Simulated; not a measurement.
# Single-point calculation of NbRu

System: NbRu (slab, 8 atoms in the cell).
Method: DFT PBE, scalar-relativistic, plane waves, PAW, no spin polarisation.

The structure derives from an entry of the Crystallography Open Database. It belongs to a series of runs on one base structure; here: clean surface. Figures and captions count atoms from 1; the log counts them from 0 in places.

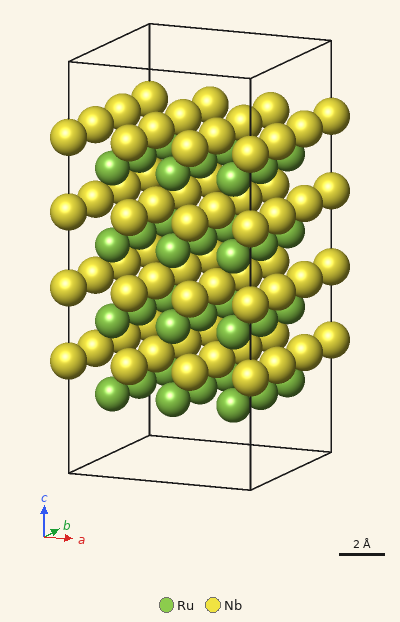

Figure 1. The structure as given in the input (spheres-only view of the 3 × 3 repeat of the cell, with the vacuum cut short, seen slightly off an axis). An atom can appear more than once, as a periodic image.

### Input
```yaml
crystal:
  lattice:
    - [3.0, 0.0, 0.0]
    - [0.0, 3.0, 0.0]
    - [0.0, 0.0, 29.8299998946]
  atoms:
    - { symbol: Ru, position: [0.5, 0.5, 0.3017096893] }
    - { symbol: Nb, position: [0.0, 0.0, 0.3583640595] }
    - { symbol: Ru, position: [0.5, 0.5, 0.4150184397] }
    - { symbol: Nb, position: [0.0, 0.0, 0.4716728099] }
    - { symbol: Ru, position: [0.5, 0.5, 0.5326437022] }
    - { symbol: Nb, position: [0.0, 0.0, 0.5894337441] }
    - { symbol: Ru, position: [0.5, 0.5, 0.651885063] }
    - { symbol: Nb, position: [0.0, 0.0, 0.7049777589] }
basis:
  ecutwfc: 420.0
  fft_grid_basis: typed
kpoints:
  mp_grid: { grid: [17, 17, 1] }
hamiltonian:
  xc: pbe
  pseudopotentials: { kind: paw }
scf:
  occupations: { method: gaussian, width: 0.1 }
output:
  forces: true
  eigenvalues: true
  band_densities:
    - { e_range: [-2.0, -1.0] }
    - { e_range: [-1.0, -0.5] }
    - { e_range: [-0.5, -0.25] }
    - { e_range: [-0.25, 0.0] }
    - { e_range: [0.0, 0.25] }
    - { e_range: [0.25, 0.5] }
    - { e_range: [0.5, 1.0] }
    - { e_range: [1.0, 1.5] }
  band_residual_tolerance: 1.0e-05
  write_potential: true
  elf: true
  write_density: true
  volumetric_format: npy
efield:
  axis: 3
  dipole_correction: true
  ramp_width: 0.04
checkpoint:
  read: start.run
  write: ck
  compress: false
  write_wavefunctions: false
  write_every: 100000
```

Run on 1 thread of Arm Neoverse N1, 98 GiB of memory available, shared host.

Launch command:
```bash
dft run input.yaml --threads 1 --pin off --max-ram 2211MiB --backend cpu --events-out ev --progress --plain --runs-dir out
```

### Output
```
Engine: dft, aarch64-unknown-linux-gnu
Pseudopotentials: kind: paw
Pseudopotential: Ru, paw, valence charge 16, recommended cutoff 420 eV (normal), Ru.paw
Pseudopotential: Nb, paw, valence charge 13, recommended cutoff 420 eV (normal), Nb.paw
Functional definition: PBE
  parameter kappa = 0.804
  parameter beta = 0.06672455060314922
  exchange = pbe_x(kappa = kappa, mu = beta*pi^2/3)
  correlation = pbe_c(beta = beta)
Crystal: 8 atoms, lattice volume = 268.470 Å³
Basis set: ecut = 420 eV, 5115 PW (Γ), exchange–correlation on 48×48×400 points (8 copies of the dense FFT grid, shifted against one another)
Bands: 70, of which v1, the nominal top of the filled ones, is band 58 counted from 1 (57 counted from 0)
Symmetry: 8 space group operations
Space group: P4mm (ITA 99), of the structure as read, at distance tolerance 6.5e-5 Å
k-points: 45 of 289
Non-local potential: Ru, projectors of the file, l = 0: 3, l = 1: 2, l = 2: 2, l = 3: 1
Non-local potential: Nb, projectors of the file, l = 0: 3, l = 1: 2, l = 2: 2, l = 3: 1
PAW form: soft (Blöchl's): semilocal exchange-correlation on the pseudo side does not see the compensation charge
PAW one-centre angular grid: Ru, 590 points (default); XC on 64 Gauss nodes
PAW one-centre angular grid: Nb, 590 points (default); XC on 64 Gauss nodes
Initial density: read from a saved state, or passed on in memory by an earlier SCF of this step, an earlier step, the calling program or the single point that the run made first
Stability of the state it starts from, as read at its close in the unpolarized treatment: not read negative (Ritz values of 1 − χ₀K, real part plus size of imaginary part, from 1.0 to 1.0, by its mixing steps under the symmetry group of the SCF that read it)
Initial wavefunctions: pseudopotential atomic-orbital guess
Functional: x = pbe(κ = 0.804, μ = 0.2195149727645171), c = pbe(β = 0.06672455060314922)
iter 1 solved again at ethr=4.94e-4 eV; its pass at ethr=3.10e-3 eV (dr2=5.73e-1 eV) is discarded
SCF iter   1: F=—  HF=-41722.204877 eV  |F-HF|=—  |Δ(HF+E_count)|=         —  Δρ=2.74e-3  dr2=5.82e-1  ethr=4.94e-4  p=0.003 e·Å  D=2.11e-3 V/Å  ΔV_dip=-0.06 eV  dr2_dipole=4.28e-1  V_vac-E_F(+/−)=4.35/4.42 eV  ⟨swp⟩=1.3  Hψ=16539  notcnv=0
efield: sawtooth ramp at fractional position 0.9800 (handed on by an earlier solve), width 0.0400; the density the first Hamiltonian is built on has a dipole p = 0.003 e·Å; the dipole correction subtracts the counter field D = 2.11e-3 V/Å, which shifts the + side's vacuum level by -0.06 eV against the − side's; the planar-averaged density in the ramp window peaks in size at 6.5e-7 e/Å³
preconditioner: auto → LDOS  [metal: Δε(μ)=0.002 eV  Ē_g=3.957 eV  σ=0.100 eV  W_gap=0.01  n_scr=66 (ndim 8)  ℏωp=16.3 eV  f_vac=0.480  D(μ)=9.58/eV (n_scr^D=76)  β→1.0]
SCF iter   2: F=—  HF=-41722.200551 eV  |F-HF|=—  |Δ(HF+E_count)|=   4.33e-3  Δρ=8.87e-4  dr2=2.07e-2  ethr=4.94e-4  p=0.000 e·Å  D=2.18e-4 V/Å  ΔV_dip=-0.01 eV  dr2_dipole=1.19e-2  V_vac-E_F(+/−)=4.41/4.41 eV  ⟨swp⟩=1.1  Hψ=3204  notcnv=0
SCF iter   3: F=—  HF=-41722.201368 eV  |F-HF|=—  |Δ(HF+E_count)|=   8.17e-4  Δρ=2.39e-4  dr2=2.40e-4  ethr=1.78e-5  p=0.001 e·Å  D=6.24e-4 V/Å  ΔV_dip=-0.02 eV  dr2_dipole=1.31e-5  V_vac-E_F(+/−)=4.40/4.42 eV  ⟨swp⟩=2.0  Hψ=3887  notcnv=0
SCF iter   4: F=—  HF=-41722.201357 eV  |F-HF|=—  |Δ(HF+E_count)|=   1.09e-5  Δρ=7.41e-5  dr2=2.18e-5  ethr=2.07e-7  p=0.001 e·Å  D=6.48e-4 V/Å  ΔV_dip=-0.02 eV  dr2_dipole=2.40e-6  V_vac-E_F(+/−)=4.41/4.43 eV  ⟨swp⟩=2.3  Hψ=4978  notcnv=0
SCF iter   5: F=—  HF=-41722.201265 eV  |F-HF|=—  |Δ(HF+E_count)|=   9.21e-5  Δρ=2.60e-5  dr2=6.53e-6  ethr=1.88e-8  p=0.001 e·Å  D=6.53e-4 V/Å  ΔV_dip=-0.02 eV  dr2_dipole=4.16e-7  V_vac-E_F(+/−)=4.41/4.43 eV  ⟨swp⟩=2.3  Hψ=4935  notcnv=0
SCF iter   6: F=—  HF=-41722.201265 eV  |F-HF|=—  |Δ(HF+E_count)|=   4.01e-7  Δρ=1.09e-5  dr2=8.80e-7  ethr=5.63e-9  p=0.001 e·Å  D=6.59e-4 V/Å  ΔV_dip=-0.02 eV  dr2_dipole=1.69e-7  V_vac-E_F(+/−)=4.41/4.43 eV  ⟨swp⟩=2.1  Hψ=4375  notcnv=0
SCF iter   7: F=-41722.201266 eV  HF=-41722.201266 eV  |F-HF|=8.12e-8  |Δ(HF+E_count)|=   4.73e-7  Δρ=3.21e-6  dr2=8.45e-8  ethr=8.62e-11  p=0.001 e·Å  D=6.53e-4 V/Å  ΔV_dip=-0.02 eV  dr2_dipole=3.59e-9  V_vac-E_F(+/−)=4.41/4.43 eV  ⟨swp⟩=18.3  Hψ=30681  notcnv=0
SCF 1 converged in 7 iterations: F = -41722.201266 eV  dr2 = 8.45e-8
  greatest PAW one-centre occupation: 0.999 electrons in one spin orbital (limit 2), on the Ru atom at site 0 (counted from 0), in its partial waves of l = 0
```

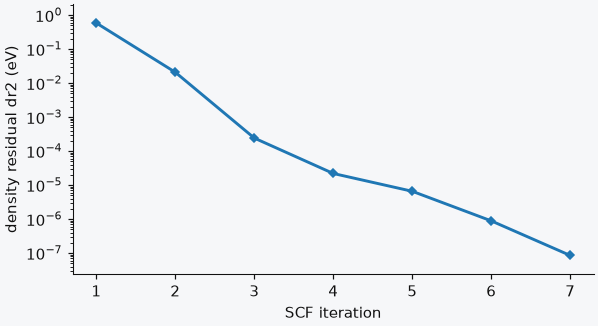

Figure 2. Convergence of the self-consistent field: density residual dr2 against the SCF iteration. The residual falls at every step.

```
NSCF: frozen V_eff on 39 k-points
efield: sawtooth ramp at fractional position 0.9800 (kept from the solve that this one continues, or follows in the run), width 0.0400; the density the first Hamiltonian is built on has a dipole p = 0.001 e·Å; the dipole correction subtracts the counter field D = 6.53e-4 V/Å, which shifts the + side's vacuum level by -0.02 eV against the − side's; the planar-averaged density in the ramp window peaks in size at 5.9e-7 e/Å³
WARN: The output density's exchange-correlation potential varies sharply where the density is thin. Do not read a vacuum level from v_tot or v_xc, or from such a field of the output density. On a cell that repeats whose density bears no net charge and no dipole along the vacuum's axis use v_es (v_loc + v_h of the components); under efield.dipole_correction with no amplitude use v_es + v_field, which holds any external_charges[].barrier, or the levels of the report's work_function block, which leave it out; under a non-zero efield.amplitude the vacuum is tilted and has no level; on a cell that repeats and bears such a dipole with no correction it is tilted too, and efield.dipole_correction with no amplitude gives each side of its ramp a level where efield: is served; in a cell that repeats whose density bears a net charge (total_charge, or a fill off its count) it is curved and has none; of a slab under crystal.periodic whose density bears no net charge use v_es, which has a level on each side, short of where the two are joined; of another it falls or rises all the way out and has none; of a slab beside external_charges read slab_vacuum_level instead, which it has where they leave it neutral. The grid or the basis barely resolves most such structure, and the values can differ between equally converged runs; as a rule a tighter scf.convergence.dr2_threshold does not remove it. Where the density itself ripples (under the LDA too) a higher basis.ecutwfc lessens it. The files hold the spikes' plane waves up to the density's cutoff. Files: v_tot_of_output_density and the like, and their columns of v_z.tsv (output.write_potential); v_xc_of_output_density and the like, and their columns of v_comp_z.tsv (output.write_potential_components). Measured: with its Gaussian average of σ = 0.25 Å subtracted twice, the exchange-correlation potential is over 0.1 eV at 4 of the grid points where the equally averaged density (valence and model cores) is under 1e-3 e/Å³, and 0.126 eV at the most among them, at an averaged density of 7.2e-9 e/Å³. The input density's (outcome.potential() and, of a run that writes arrays, v_tot and v_xc) is over 0.1 eV, so measured, at 791 points of its own thin density, 0.430 eV at the most. See output.write_potential in the manual, Limitations
SCF converged after 7 iterations
Free energy (F): -41722.201266 eV
Harris-Foulkes:  -41722.201266 eV  (|F-HF|=8.12e-8)
Internal energy: -41722.153311 eV  (E = F + TS)
E sigma→0 (E₀):  -41722.177288 eV
Entropy (-TS):   -0.047954 eV (-5.994 meV/atom)
Fermi energy:    7.431514 eV
Dipole field:    D = 0.000723 V/Å  (p = 0.001073 e·Å, saw-weighted, corrected)
Work function:   Φ+ = 4.4108 eV   Φ− = 4.4323 eV
Levels:          The Fermi level and band energies are counted from a zero that moves with the ramp; work functions are not
--- Per-component energies (eV) ---
  E_band       = -2070.154317
  E_kinetic    = 3638.901013
  E_local      = -202337.647823  (includes V_loc(G=0)·N_el)
  E_nonlocal   = 1852.996085
  E_hartree    = 98951.364096
  E_xc         = -1463.066538
  E_vxc        = -1806.608770  (∫ρ·V_xc dr)
  E_paw        = -26138.154676  (= ΣΔE_a)
  E_vpaw       = -1320.554539  (= ΣTr[D̂ρ^β])
  E_aug_tail   = -0.000680  (compensation charges beyond the density's cutoff)
  E_efield     = 0.000000  (sawtooth field / dipole correction)
  E_vefield    = -0.000818  (∫n·V_field dr)
  E_ewald      = 83773.455212
  E_smearing   = -0.047954  (= −TS)
  E_closure    = 0.000000  (closes the sum)
  Σ components = -41722.201266   (vs F -41722.201266, Δ=0.00e0)
--- Forces (eV/Å), atoms counted from 1 ---
  atom   1  Ru     0.00000000     0.00000000     1.49837672
  atom   2  Nb     0.00000000     0.00000000    -2.07794329
  atom   3  Ru    -0.00000000     0.00000000     0.02251246
  atom   4  Nb    -0.00000000     0.00000000     0.54187965
  atom   5  Ru    -0.00000000     0.00000000     0.00760771
  atom   6  Nb    -0.00000000     0.00000000     0.05764833
  atom   7  Ru    -0.00000000     0.00000000    -0.10049103
  atom   8  Nb    -0.00000000     0.00000000     0.05030216
  max |Σ_I F_I| component: 1.07e-4 eV/Å
--- Band table (eV; the first three rows and the last of 45) ---
  k-point 0: bands = ["-65.3940", "-65.2756", "-65.1378", "-64.5837", "-47.7757", "-47.7474", "-47.7451", "-47.7341", "-35.4393", "-35.3058", "-35.3058", "-35.2912", "-35.2341", "-35.2341", "-35.1770", "-35.0567", "-35.0567", "-34.6615", "-34.4850", "-34.4850", "-23.9419", "-23.9024", "-23.8097", "-23.7538", "-23.5451", "-23.5451", "-23.5196", "-23.5196", "-23.5053", "-23.5053", "-23.4603", "-23.4603", "0.4515", "1.0842", "2.0380", "2.0721", "2.2220", "2.4624", "2.4812", "2.9219", "3.1213", "3.1989", "3.5663", "3.9451", "5.3404", "5.3404", "5.3536", "5.4781", "5.4781", "5.8790", "5.8790", "6.1690", "6.4133", "6.4873", "6.6313", "6.6313", "6.9134", "6.9686", "7.0230", "7.2204", "7.4602", "7.6289", "8.0339", "8.5843", "8.5843", "8.7962", "9.1732", "9.2950", "9.2950", "10.3014"]
  k-point 1: bands = ["-65.3935", "-65.2751", "-65.1373", "-64.5832", "-47.7737", "-47.7454", "-47.7430", "-47.7320", "-35.4391", "-35.3123", "-35.3051", "-35.2910", "-35.2407", "-35.2334", "-35.1766", "-35.0632", "-35.0560", "-34.6610", "-34.4913", "-34.4844", "-23.9381", "-23.8993", "-23.8079", "-23.7528", "-23.5660", "-23.5434", "-23.5410", "-23.5264", "-23.5181", "-23.5036", "-23.4813", "-23.4587", "0.5322", "1.1551", "2.0912", "2.1259", "2.2819", "2.4976", "2.5516", "2.9621", "3.1550", "3.2528", "3.6040", "3.9782", "5.2199", "5.3410", "5.3496", "5.4011", "5.4580", "5.8091", "6.0344", "6.2697", "6.3006", "6.4281", "6.5273", "6.6568", "6.8486", "7.0232", "7.1368", "7.2185", "7.5053", "7.5414", "7.8705", "8.6723", "8.7460", "8.7862", "9.1178", "9.2028", "9.2940", "10.0145"]
  k-point 2: bands = ["-65.3920", "-65.2736", "-65.1358", "-64.5818", "-47.7679", "-47.7395", "-47.7371", "-47.7263", "-35.4385", "-35.3308", "-35.3032", "-35.2905", "-35.2597", "-35.2314", "-35.1756", "-35.0818", "-35.0542", "-34.6599", "-34.5095", "-34.4827", "-23.9273", "-23.8903", "-23.8028", "-23.7500", "-23.6257", "-23.6015", "-23.5867", "-23.5410", "-23.5383", "-23.5136", "-23.4987", "-23.4543", "0.7672", "1.3566", "2.2264", "2.2640", "2.4723", "2.5791", "2.7760", "3.0201", "3.2210", "3.4583", "3.6401", "4.1598", "5.1508", "5.2549", "5.2917", "5.3576", "5.4083", "5.6303", "6.0507", "6.2229", "6.2720", "6.3110", "6.5677", "6.6320", "6.7845", "7.0669", "7.2015", "7.3343", "7.3605", "7.6195", "7.7132", "8.4192", "8.9722", "8.9886", "9.0784", "9.1572", "9.2942", "9.4931"]
  k-point 44: bands = ["-65.3646", "-65.2457", "-65.1086", "-64.5553", "-47.6536", "-47.6256", "-47.6211", "-47.6127", "-35.4797", "-35.4796", "-35.4109", "-35.4108", "-35.4057", "-35.2569", "-35.2288", "-35.2287", "-35.1403", "-34.6524", "-34.6524", "-34.6271", "-24.0781", "-24.0779", "-24.0468", "-24.0461", "-24.0325", "-24.0320", "-23.9809", "-23.9803", "-23.8122", "-23.7788", "-23.7002", "-23.6554", "2.1134", "2.2939", "2.6678", "2.7492", "3.0852", "3.1121", "3.3192", "3.3636", "3.5306", "3.6014", "3.8955", "3.9290", "4.3280", "4.3981", "4.6957", "4.7207", "5.6951", "5.7017", "6.7011", "6.7096", "7.4689", "7.8017", "8.0120", "8.0658", "8.0997", "8.1853", "8.5003", "8.5441", "8.8012", "8.8712", "9.7767", "9.8768", "10.0043", "10.3945", "10.4703", "10.5840", "10.6113", "10.7259"]
--- Band densities, each state counted as filled ---
  window                                       electrons  max residual (eV)  cut levels
  e_range: [-2, -1]                             8.844291             3.5e-9           0
  e_range: [-1, -0.5]                           4.124567             3.4e-9           0
  e_range: [-0.5, -0.25]                        2.006920             3.5e-9           0
  e_range: [-0.25, 0]                           2.442907             5.4e-9           0
  e_range: [0, 0.25]                            2.671280             3.2e-6           0
  e_range: [0.25, 0.5]                          2.546713             3.5e-6           0
  e_range: [0.5, 1]                             4.242215             3.2e-6           0
  e_range: [1, 1.5]                             5.141869             2.6e-6           0
```

### File band_densities.tsv
```
# window	n_electrons	max_residual_ev	n_cut_levels
# fermi_ev = 7.431514
# range_zeros_ev = 7.431514
# range_zeros_ev: from where a range's energies are measured, in spin up and in spin down where the run solves two channels
e_range_-2_-1	8.844291	3.504e-9	0
e_range_-1_-0.5	4.124567	3.449e-9	0
e_range_-0.5_-0.25	2.006920	3.487e-9	0
e_range_-0.25_0	2.442907	5.355e-9	0
e_range_0_0.25	2.671280	3.193e-6	0
e_range_0.25_0.5	2.546713	3.512e-6	0
e_range_0.5_1	4.242215	3.198e-6	0
e_range_1_1.5	5.141869	2.629e-6	0
```

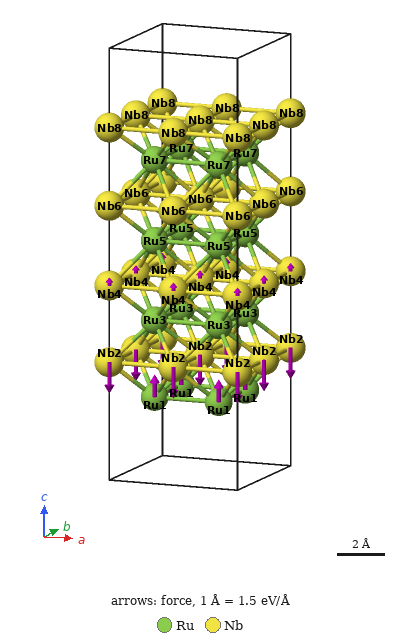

Figure 3. Forces on the atoms as pink arrows (ball-and-stick view of the 2 × 2 repeat of the cell, with the vacuum cut short, seen slightly off an axis; atoms are numbered from 1 in the order of the input); the smallest are left out. The largest act on Nb2 (2.08 eV/Å); Ru1 (1.50 eV/Å). The geometry is not a stationary point of this energy.

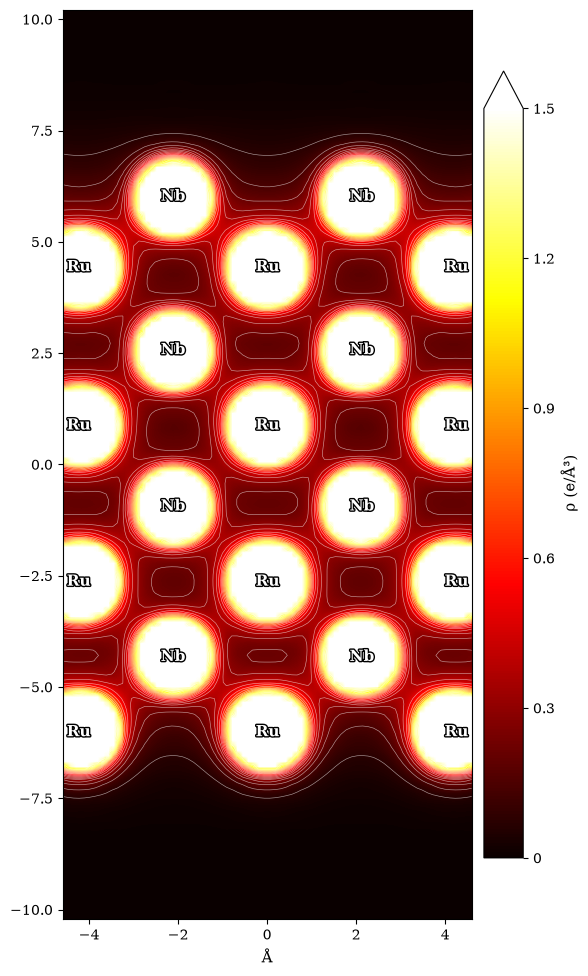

Figure 4. Valence electron density on the (11̄0) plane of the calculation cell, a cut from vacuum to vacuum. The section cuts through Ru and Nb sites. Nb–Ru (2.65 Å): ρ is about 0.43 e/Å³ halfway. Nb–Ru (2.71 Å): ρ is about 0.37 e/Å³ halfway. Nb–Ru (2.79 Å): ρ is about 0.32 e/Å³ halfway. The density dies away to nearly zero in the vacuum. Core electrons are frozen (PAW), so the fields are smoothed inside the atomic spheres.

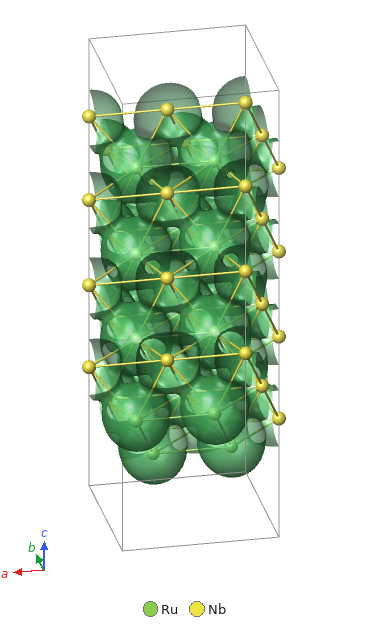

Figure 5. Isosurface of the valence charge density (pseudo) at 0.3 e/Å³ (green), seen at an oblique angle. Sticks mark near contacts. At this value the density is joined into sheets; it holds about 90 % of the electrons treated as valence (semicore included). It is pinched off along the Ru–Ru (3.00 Å) and Nb–Nb (3.00 Å) contacts. On the grid the lowest density along these lines, outside the cores, is 0.43 e/Å³ (Nb–Ru, 2.65 Å), 0.25 e/Å³ (Ru–Ru, 3.00 Å), 0.24 e/Å³ (Nb–Nb, 3.00 Å) and 0.37 e/Å³ (Nb–Ru, 2.71 Å).

### Summary

```csv
quantity,value
outcome,converged
electrons treated,116
free energy,−41722.2013 eV
"work function, top face",4.41 eV
"work function, bottom face",4.43 eV
Fermi energy,7.432 eV
gap on the k-point mesh,none (metallic)
work function (upper face),4.41 eV
largest force (length of the vector),2.078 eV/Å
wall time,6.6 min
peak memory,0.95 GiB
```

### Notes

Notes on the run: the exchange-correlation potential is rough where the density is thin.
